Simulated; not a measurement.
# Neighbours in SrRh₂, shell by shell

SrRh₂ in the cubic space group Fd3̄m, with a = 7.545 Å. This is the relaxed structure, by LDA.

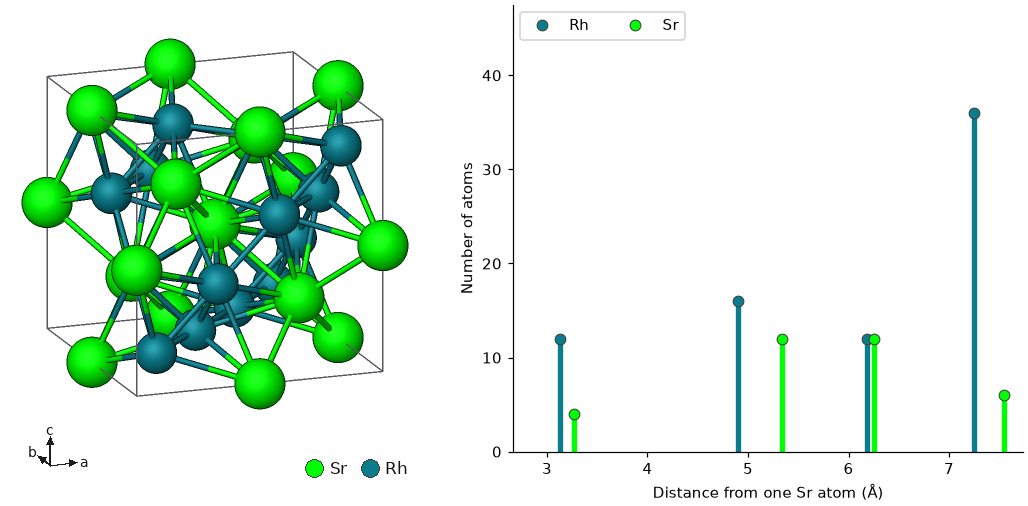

Counting outward from one Sr, the atoms come in shells: 12 Rh at 3.13 Å, 4 Sr at 3.27 Å, 16 Rh at 4.90 Å and 12 Sr at 5.33 Å. These are the distances at which a pair distribution function of the crystal peaks. The nearest other Sr atoms lie 3.27 Å away, 1.04 times as far as the first shell.

| distance (Å) | element | atoms |
| --- | --- | --- |
| 3.128 | Rh | 12 |
| 3.267 | Sr | 4 |
| 4.900 | Rh | 16 |
| 5.335 | Sr | 12 |
| 6.184 | Rh | 12 |
| 6.256 | Sr | 12 |
| 7.244 | Rh | 36 |
| 7.545 | Sr | 6 |

Cost of the run (cell relaxation, LDA, SrRh2, 6 atoms, k-mesh 8×8×8, cutoff 420 eV): 11 s of wall time on 8 threads of Intel Xeon Platinum 8488C (Sapphire Rapids), shared host.
